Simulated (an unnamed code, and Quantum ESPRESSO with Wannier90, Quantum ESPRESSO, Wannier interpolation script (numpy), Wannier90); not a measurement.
**HRh in the unnamed code and in Quantum ESPRESSO with Wannier90**

Aim: run one cell of HRh through two programs and see how far the Hall conductivities agree.

Program: unnamed code, and Quantum ESPRESSO with Wannier90. Level of theory: PBE, plane waves, spinors with spin–orbit coupling; Wannier interpolation. Results are calculated unless marked as measured.

## 1. Set-up

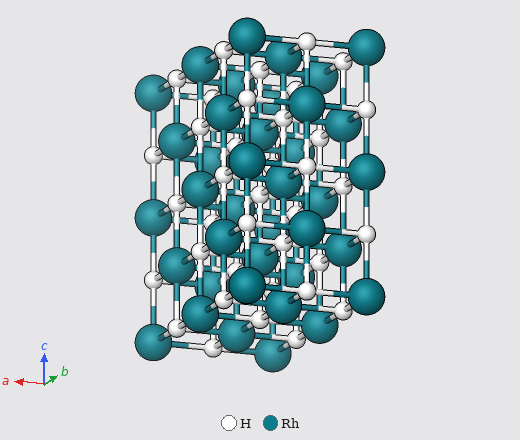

Start, viewed from a free direction; hydrogen white, rhodium blue. 1×2×2 cells are drawn. This picture shows the conventional cell, with its axes. Some periodic images of atoms are drawn too.

Structure file:

```cif
data_structure
_symmetry_space_group_name_H-M 'P 1'
_symmetry_Int_Tables_number 1
_cell_length_a 2.8461
_cell_length_b 2.8461
_cell_length_c 2.8461
_cell_angle_alpha 60.000
_cell_angle_beta 60.000
_cell_angle_gamma 60.000
_cell_volume 16.30
loop_
_atom_site_label
_atom_site_type_symbol
_atom_site_fract_x
_atom_site_fract_y
_atom_site_fract_z
_atom_site_occupancy
H1 H 0.50000 0.50000 0.50000 1
Rh2 Rh 0.00000 0.00000 0.00000 1
```

The cell is taken from the Materials Project. The cell comes from a database of computed structures and need not be a phase that has been made.

## 2. The state with spin–orbit coupling, the unnamed code

Without spin–orbit coupling the anomalous Hall conductivity of a collinear magnet vanishes, so the run uses two-component states. It also sets the energy scale for the windows of the Wannier step. With the coupling on, the direction of the moments lowers the symmetry and decides which components may be finite. A path through the zone is solved too, as a test for the model.

Starting order: parallel moments, majority spin along (0.00, 0.00, 1.00).

input.yaml reads:

```yaml
crystal:
  lattice:
    - [0.0, 2.0124788818, 2.0124788818]
    - [2.0124788818, 0.0, 2.0124788818]
    - [2.0124788818, 2.0124788818, 0.0]
  atoms:
    - { symbol: H, position: [0.5, 0.5, 0.5] }
    - { symbol: Rh, position: [0.0, 0.0, 0.0], spin: 1.0, spin_axis: [0.0, 0.0, 1.0] }
kpoints:
  mp_grid: { grid: [9, 9, 9] }
  band_path:
    path:
      - [0.0, 0.0, 0.0]
      - [0.5, 0.0, 0.5]
      - [0.625, 0.25, 0.625]
      - [0.375, 0.375, 0.75]
      - [0.0, 0.0, 0.0]
      - [0.5, 0.5, 0.5]
    npoints: 15
scf:
  occupations: { method: fermi_dirac, width: 0.05 }
  n_extra_bands: 12
  max_iter: 120
hamiltonian:
  xc: pbe
  pseudopotentials: { kind: nc_fr }
magnetization:
  noncollinear: true
  spin_orbit: true
basis:
  ecutwfc: 960.0
output:
  write_bands: true
  eigenvalues: true
checkpoint:
  write: ck
```

Run with:

```sh
dft run input.yaml --threads 2 --pin off --max-ram 6144MiB --backend cpu --events-out ev --progress --plain --runs-dir out
```

Numbers of over 12 decimals in the logs are rounded to 6 here.

What it wrote:

```text
Warning: basis.ecutwfc = 960 eV is below the records' recommended 1197.300995 eV, and the density's cutoff is lower with it unless basis.ecutrho_ratio is high enough to keep the records' density cutoff: compare with a run at a higher cutoff
scf.n_extra_bands = 12 over 18 filled bands (N_el = 18.0): the run solves 30 bands
Engine: dft, aarch64-unknown-linux-gnu
Pseudopotentials: kind: nc_fr
[...]
k-point 0: bands = [... 14 lower, 17.2781, 17.2781, 18.6774, 18.6774, 18.6774, 18.6774, 31.3701, 31.3701, ... 8 higher]
  k-point 1: bands = [... 14 lower, 17.3804, 17.3804, 18.5553, 18.5553, 18.6166, 18.6166, 29.8793, 29.8793, ... 8 higher]
  k-point 2: bands = [... 14 lower, 17.4964, 17.4964, 18.6041, 18.6041, 18.7789, 18.7789, 27.7308, 27.7308, ... 8 higher]
  k-point 74: bands = [... 14 lower, 19.5871, 19.5871, 20.3308, 20.3308, 22.9041, 22.9041, 25.4015, 25.4015, ... 8 higher]
[key lines of the parts left out:]
SCF converged after 21 iterations
Magnetization: |M| = 0.0000 μB,  M = (+0.0000, -0.0000, +0.0000) μB
Free energy (F): -3207.131053 eV
Fermi energy:    19.978075 eV
```

Wall time 39 s (2 threads of Arm Neoverse V2, shared host); peak memory 0.41 GiB.

This step gave:

| Item | Value |
| --- | --- |
| Fermi energy | 19.98 eV |
| magnetization | 0 μB |

The moments are lost.

The cutoff lies under the one recommended for these potentials, to save time; total energies need not be converged at it.

## 3. Overlaps and projections

The dense sums are done on a tight-binding model made from this coarse mesh. The frozen window covers the Fermi energy, where the model has to be best; the outer window reaches high to give the trial orbitals states to project on.

Trial orbitals: H 1s, Rh 5s, Rh 5p and Rh 4d (20 spinor functions). The windows are counted from the Fermi energy of the run before: outer to 48.0 eV above it, frozen to 3.0 eV.

input.yaml, the sections that differ from step 2:

```yaml
kpoints:
  mp_grid: { grid: [9, 9, 9] }
checkpoint:
  read: ck
  post_process_only: true
output:
  wannier:
    kmesh: [6, 6, 6]
    projections:
      - { species: H, l: s, shell: 1 }
      - { species: Rh, l: s, shell: 5 }
      - { species: Rh, l: p, shell: 5 }
      - { species: Rh, l: d, shell: 4 }
    seedname: w
    disentanglement: { window: [9.01, 67.98], frozen_window: [9.01, 22.98] }
# crystal, scf, hamiltonian, magnetization, basis: as in step 2
```

What it wrote:

```text
[...]
Rh: the file doesn't list 5p, so it is added from the neutral free atom
[...]
Crystal: 2 atoms, lattice volume = 16.301 Å³
Basis set: ecut = 960 eV, 1067 PW (Γ)
Bands: 30, of which v1, the nominal top of the filled ones, is band 18 counted from 1 (17 counted from 0)
Symmetry: 8 space group operations + 8 with time reversal
[...]
k-points: 75 of 729 (time reversal used)
[...]
--- Band table (eV; the first three rows and the last of 75) ---
  k-point 0: bands = [... 14 lower, 17.2781, 17.2781, 18.6774, 18.6774, 18.6774, 18.6774, 31.3701, 31.3701, ... 8 higher]
  k-point 1: bands = [... 14 lower, 17.3804, 17.3804, 18.5553, 18.5553, 18.6166, 18.6166, 29.8793, 29.8793, ... 8 higher]
  k-point 2: bands = [... 14 lower, 17.4964, 17.4964, 18.6041, 18.6041, 18.7789, 18.7789, 27.7308, 27.7308, ... 8 higher]
  k-point 74: bands = [... 14 lower, 19.5871, 19.5871, 20.3308, 20.3308, 22.9041, 22.9041, 25.4015, 25.4015, ... 8 higher]
[key lines of the parts left out:]
Magnetization: |M| = 0.0000 μB,  M = (+0.0000, +0.0000, +0.0000) μB
Free energy (F): -3207.131053 eV
Fermi energy:    19.978075 eV
```

It took 49 s on 2 threads; peak memory 0.92 GiB.

The run warns that some states missed the solver's threshold; the test on the path below shows whether that reached the model.

The run wrote the overlaps, projections and energies for the next step.

## 4. Interpolation on dense meshes

Now the model is summed over the zone. Several meshes show the convergence; the finer ones use the symmetry of the state to skip equivalent points.

A script picks the subspace from the projections, lowers the spread by a short descent, and takes spin and orbital operators from the orthonormalised projections. Pairs of states closer than 0.02 eV are damped in the spin and orbital sums (the key broadening serves the optics alone). Meshes are rounded to multiples of the Wannier mesh, and the results are averaged over the point group, which imposes its zeros and equalities. The tops of the windows are set anew from the energies on the Wannier mesh. Vectors are given as (σ_yz, σ_zx, σ_xy). The axis is that of the majority spin, which the programs print as a positive magnetization (up less down electrons); the magnetic moment of electrons points against their spin, so papers that count along it give the other sign.

berry.in reads:

```
seed = w
model = projections
fermi_energy = 19.97808
temperature = 300
threads = 2
electrons = 10
meshes = 42 42 42  90 90 90  138 138 138
reduce_mesh = true
outer_window = 9.01 67.36
frozen_window = 9.01 22.98
subspace_iterations = 15
spread_steps = 150
start = atomic
broadening = 0.05
bands_file = bands.tsv
path = 0 0 0  0.5 0 0.5  0.625 0.25 0.625  0.375 0.375 0.75  0 0 0  0.5 0.5 0.5
check_window = 1.5
```

Run with:

```sh
python berry.py berry.in
```

What it wrote:

```text
Wannier interpolation of Berry-phase quantities

 bands 54, functions 20, k-points 216 (6 6 6), neighbours 8
 states in the outer window: 38 to 44; frozen: 10 to 12
 subspace: Omega_I = 13.3449 A^2 after 15 iterations; least singular value of the projections 5.67e-02; spread descent 17 steps; share on the trial orbitals 0.9879
 total spread 21.4958 A^2
   n      centre (A)                     spread (A^2)
   1    2.0125    2.0125    2.0125     0.4350
   2    2.0125    2.0125    2.0125     0.4350
   3    0.0000    0.0000    0.0000     1.5127
   4    0.0000    0.0000    0.0000     1.5127
   5    0.0000    0.0000    0.0000     1.6874
   6    0.0000    0.0000    0.0000     1.6874
[...]
sums are averaged over 96 operations of the point group (48 with time reversal)
 Fermi level of the model for 10 electrons at 300 K: 19.9676 eV (-11 meV from the typed one)

 bands on the path within 1.5 eV of the Fermi level: miss against the run's own, r.m.s. 6.9 meV, largest 23 meV (608 levels)
 model ready after 11 s

 anomalous Hall conductivity at the Fermi level (S/cm)
   mesh            T = 0: yz          zx          xy    |  T: yz          zx          xy       seconds   points summed
   42   42   42          0.0         0.0         0.0  |         0.0         0.0         0.0      27.9     74088
   90   90   90          0.0         0.0         0.0  |         0.0         0.0         0.0       9.8     25920
  138  138  138          0.0         0.0         0.0  |         0.0         0.0         0.0      29.4     78624
 mesh 42 42 42: spin Hall z:xy x:yz y:zx    1660.9    1660.9    1660.9; orbital    2470.2    2470.2    2470.2; Nernst   0.000   0.000   0.000
 mesh 90 90 90: spin Hall z:xy x:yz y:zx    1658.3    1658.3    1658.3; orbital    2467.1    2467.1    2467.1; Nernst   0.000   0.000   0.000
 mesh 138 138 138: spin Hall z:xy x:yz y:zx    1659.1    1659.1    1659.1; orbital    2468.2    2468.2    2468.2; Nernst   0.000   0.000   0.000
 largest part removed by the averaging on the shifted mesh 42 42 42 (noise of model and mesh): ahc 0, shc 8, ohc 20

 at the Fermi level, T = 300 K: states below 10.000, density of states 2.519 /eV a cell
[...]
plasma energies xx yy zz (eV):    7.004    7.004    7.004
[...]
spin Hall conductivity ((hbar/e) S/cm); rows current, columns field
   x         0.0        0.0        0.0
             0.0        0.0     1659.1
             0.0    -1659.1        0.0
   y         0.0        0.0    -1659.1
             0.0        0.0        0.0
          1659.1        0.0        0.0
   z         0.0     1659.1        0.0
         -1659.1        0.0        0.0
             0.0        0.0        0.0
 orbital (atom-centred) Hall conductivity ((hbar/e) S/cm); rows current, columns field
   x         0.0        0.0        0.0
             0.0        0.0     2468.2
             0.0    -2468.2        0.0
   y         0.0        0.0    -2468.2
             0.0        0.0        0.0
          2468.2        0.0        0.0
   z         0.0     2468.2        0.0
         -2468.2        0.0        0.0
             0.0        0.0        0.0
[...]
done after 79 s
```

Elapsed: 79 s, on 2 threads; peak memory 0.43 GiB; 2.5 min of CPU time.

The model follows the run's bands within 1.5 eV of the Fermi energy to 6.9 meV r.m.s. and 23 meV at worst, inside the 50 and 400 meV that were set as limits.

On the meshes from coarse to fine the spin Hall component z:xy at 300 K reads 1661, 1658 and 1659 (hbar/e) S/cm. The last step changes it by under 1 %, so at the Fermi energy the sum has settled for this model.

T = 300 K, mesh [138, 138, 138]. Spin Hall conductivity, z:xy = x:yz = y:zx against shift of the Fermi energy, zero at the neutral filling:

| shift of the Fermi energy (eV) | spin Hall conductivity, z:xy = x:yz = y:zx ((hbar/e) S/cm) |
| --- | --- |
| -1.4 | -451 |
| -1.2 | -265 |
| -1.0 | -155 |
| -0.8 | -55.6 |
| -0.6 | 81.5 |
| -0.4 | 360 |
| -0.2 | 809 |
| 0.0 | 1659 |
| 0.2 | 1374 |
| 0.4 | 797 |
| 0.6 | 450 |
| 0.8 | 330 |
| 1.0 | 258 |
| 1.2 | 208 |
| 1.4 | 172 |

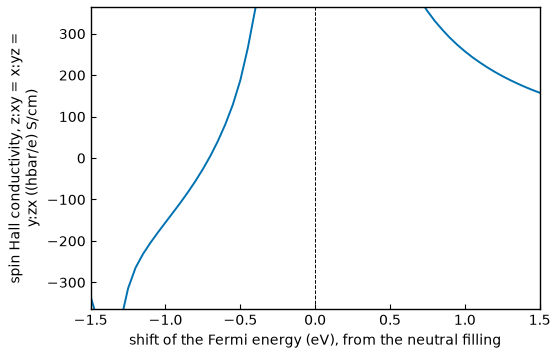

Spin Hall conductivity, z:xy = x:yz = y:zx against shift of the Fermi energy.

## 5. The state with spin–orbit coupling, Quantum ESPRESSO

The second program starts from the same cell and the same pattern of moments (typed as fractions of the valence charge, somewhat larger).

Starting order: parallel moments, majority spin along (0.00, 0.00, 1.00).

scf.in reads:

```
&control
  calculation = 'scf', prefix = 'w', outdir = './tmp', pseudo_dir = './pseudo'
/
&system
  ibrav = 0, nat = 2, ntyp = 2
  ecutwfc = 90
  occupations = 'smearing', smearing = 'fd', degauss = 0.003675
  nbnd = 31
  noncolin = .true., lspinorb = .true.
  starting_magnetization(2) = 0.088, angle1(2) = 0.0000, angle2(2) = 0.0000
/
&electrons
  conv_thr = 1e-09, mixing_beta = 0.4, mixing_mode = 'plain', electron_maxstep = 100
/
CELL_PARAMETERS angstrom
 0.00000000 2.01247888 2.01247888
 2.01247888 0.00000000 2.01247888
 2.01247888 2.01247888 0.00000000
ATOMIC_SPECIES
 H 1.0 H.upf
 Rh 1.0 Rh.upf
ATOMIC_POSITIONS crystal
 H 0.50000000 0.50000000 0.50000000
 Rh 0.00000000 0.00000000 0.00000000
K_POINTS automatic
 12 12 12 0 0 0
```

Run with:

```sh
OMP_NUM_THREADS=1 mpirun -n 2 pw.x -nk 2 -in scf.in > scf.out
```

What it wrote:

```text
[excerpt: banner, timings and solver notes left out]
Program PWSCF v.7.5 starts
     bravais-lattice index     =            0
     lattice parameter (alat)  =       5.3783  a.u.
     unit-cell volume          =     110.0071 (a.u.)^3
     number of atoms/cell      =            2
     number of atomic types    =            2
     number of electrons       =        18.00
     number of Kohn-Sham states=           31
[...]
Called by *egterg:
     Called by h_psi:
     General routines
     Parallel routines
=------------------------------------------------------------------------------=
   JOB DONE.
=------------------------------------------------------------------------------=
=------------------------------------------------------------------------------=
   JOB DONE.
=------------------------------------------------------------------------------=
[key lines of the parts left out:]
total magnetization       =     0.00    -0.00    -0.01 Bohr mag/cell
!    total energy              =    -235.72294769 Ry
the Fermi energy is    19.9800 ev
convergence has been achieved in  15 iterations
```

Read from the output:

* Fermi energy: 19.98 eV
* magnetization: 0, 0, -0.01 μB
* absolute magnetization: 0.01 μB

The moments are lost.

## 6. Non-self-consistent run

This interface needs every point of a uniform mesh, without symmetry, and many empty states for the outer window.

nscf.in reads:

```
&control
  calculation = 'nscf', prefix = 'w', outdir = './tmp', pseudo_dir = './pseudo', verbosity = 'low'
/
&system
  ibrav = 0, nat = 2, ntyp = 2
  ecutwfc = 90
  occupations = 'smearing', smearing = 'fd', degauss = 0.003675
  nbnd = 50
  noncolin = .true., lspinorb = .true.
  starting_magnetization(2) = 0.088, angle1(2) = 0.0000, angle2(2) = 0.0000
  nosym = .true., noinv = .true.
/
&electrons
  conv_thr = 1e-09, mixing_beta = 0.4, mixing_mode = 'plain', electron_maxstep = 100, diago_full_acc = .true.
/
CELL_PARAMETERS angstrom
 0.00000000 2.01247888 2.01247888
 2.01247888 0.00000000 2.01247888
 2.01247888 2.01247888 0.00000000
ATOMIC_SPECIES
 H 1.0 H.upf
 Rh 1.0 Rh.upf
ATOMIC_POSITIONS crystal
 H 0.50000000 0.50000000 0.50000000
 Rh 0.00000000 0.00000000 0.00000000
K_POINTS crystal
216
 0.0000000000 0.0000000000 0.0000000000 0.00462963
 0.0000000000 0.0000000000 0.1666666667 0.00462963
 0.0000000000 0.0000000000 0.3333333333 0.00462963
 ... (the rest of the uniform mesh)
```

Run with:

```sh
OMP_NUM_THREADS=1 mpirun -n 2 pw.x -nk 2 -in nscf.in > nscf.out
```

What it wrote:

```text
[excerpt: banner, timings and solver notes left out]
[banner, memory and clock lines left out]
     bravais-lattice index     =            0
     lattice parameter (alat)  =       5.3783  a.u.
     unit-cell volume          =     110.0071 (a.u.)^3
     number of atoms/cell      =            2
     number of atomic types    =            2
     number of electrons       =        18.00
     number of Kohn-Sham states=           50
     kinetic-energy cutoff     =      90.0000  Ry
     charge density cutoff     =     360.0000  Ry
[...]
new r_m :   0.2917 (alat units)  1.5688 (a.u.) for type    2
     The potential is recalculated from file :
     ./tmp/w.save/charge-density
     Starting wfcs are   22 randomized atomic wfcs +   28 random wfcs
     Band Structure Calculation
     End of band structure calculation
     Number of k-points >= 100: set verbosity='high' to print the bands.
     the Fermi energy is    19.9910 ev
     (compare with:    19.9800 eV, computed in scf)
     XML data file, pseudopotentials, collected wavefunctions
```

Hardware: 2 MPI ranks.

## 7. The interface to Wannier90

Overlaps between neighbouring points give spreads and the position operator; the spin matrices serve the spin current.

pw2wan.in reads:

```
&inputpp
  outdir = './tmp', prefix = 'w', seedname = 'w'
  write_mmn = .true., write_amn = .true., write_spn = .true., spn_formatted = .true.
/
```

Run with:

```sh
OMP_NUM_THREADS=1 mpirun -n 2 pw2wannier90.x -in pw2wan.in > pw2wannier90.out
```

What it wrote:

```text
[excerpt: banner, timings and solver notes left out]
[banner, memory and clock lines left out]
     Reading nscf_save data
     ./tmp/w.save/
     IMPORTANT: XC functional enforced from input :
     Exchange-correlation= PBE
                           (   1   4   3   4   0   0   0)
     Any further DFT definition will be discarded
     Please, verify this is what you really want
     Reading collected, re-writing distributed wavefunctions
      Spin CASE ( non-collinear )
  Wannier mode is: standalone
  -----------------
  *** Reading nnkp
  -----------------
[...]
0.000000    0.000000    0.000000  0  1  1    1.000000
[... cut ...]
  *** Compute  A projections
  Number of local k points =      216
  AMN calculated
  ---------------
  *** Compute  M
  ---------------
  Number of local k points =      216
  MMN calculated
  ------------------
  *** Compute  Spin
  ------------------
  Number of local k points =      216
  SPIN calculated
  *** Orbital terms are not computed
  *** SHC terms are not computed
  ----------------
  *** Write bands
  ----------------
  *** Plot info is not printed
  *** Parity info is not printed
  ------------
  *** Stop pp
  ------------
     Internal routines:
     Internal routines:
```

## 8. Wannier90

The subspace is chosen for smoothness across the zone with the frozen states kept; with no localisation steps the functions are the projections of the trial orbitals on that subspace.

w.win reads:

```
num_wann = 20
num_bands = 42
exclude_bands = 1-8
dis_win_max = 62.85
dis_froz_max = 22.98
dis_num_iter = 100
dis_conv_tol = 1e-7
dis_mix_ratio = 0.8
num_iter = 0
conv_tol = 1e-6
conv_window = 4
num_print_cycles = 50
guiding_centres = true
spinors = true
spn_formatted = true
write_u_matrices = true
begin projections
f=0.500000,0.500000,0.500000:s
f=0.000000,0.000000,0.000000:s;p;d
end projections
begin unit_cell_cart
ang
 0.00000000 2.01247888 2.01247888
 2.01247888 0.00000000 2.01247888
 2.01247888 2.01247888 0.00000000
end unit_cell_cart
begin atoms_frac
H 0.50000000 0.50000000 0.50000000
Rh 0.00000000 0.00000000 0.00000000
end atoms_frac
mp_grid = 6 6 6
begin kpoints
 0.0000000000 0.0000000000 0.0000000000
 0.0000000000 0.0000000000 0.1666666667
 0.0000000000 0.0000000000 0.3333333333
 ... (the rest of the uniform mesh)
end kpoints
```

Run with:

```sh
OMP_NUM_THREADS=1 mpirun -n 2 wannier90.x w > wannier90.out
```

What it wrote:

```text
[excerpt: banners, tables of k-points and intermediate centres left out]
                                    SYSTEM
                                    ------
                              Lattice Vectors (Ang)
                    a_1     0.000000   2.012479   2.012479
                    a_2     2.012479   0.000000   2.012479
                    a_3     2.012479   2.012479   0.000000
                   Unit Cell Volume:      16.30137  (Ang^3)
                        Reciprocal-Space Vectors (Ang^-1)
                    b_1    -1.561056   1.561056   1.561056
[...]
 All done: wannier90 exiting
```

This step gave:

* gauge-invariant spread: 14.01 Å²
* diagonal spread: 3.81e-5 Å²
* off-diagonal spread: 10.02 Å²
* total spread: 24.03 Å²

Interpolated by postw90 (geninterp) along a path through the zone, the model misses the run's bands near the Fermi energy by 5.2 meV r.m.s. (30 meV at most).

[end of part 1 of 2]

[Logs and program files are shortened in this print: banners, set-up blocks, solver, clock and traceback lines can be left out without a mark of their own.]

[Logs are printed without paths, hosts, clocks, repeated set-up lines and the standing remarks that a program may print on its own settings, such as how far it seeks lower states.]

[Hosts, paths, dates, database ids (printed as entryN), source tags and the programs' standing remarks are cut or masked in the printed files.]

[Where a cell is said to come from a database of computed structures, the database is the Materials Project.]

[Lattice constants of own cells that a recipe calls measured were typed without a cited source.]
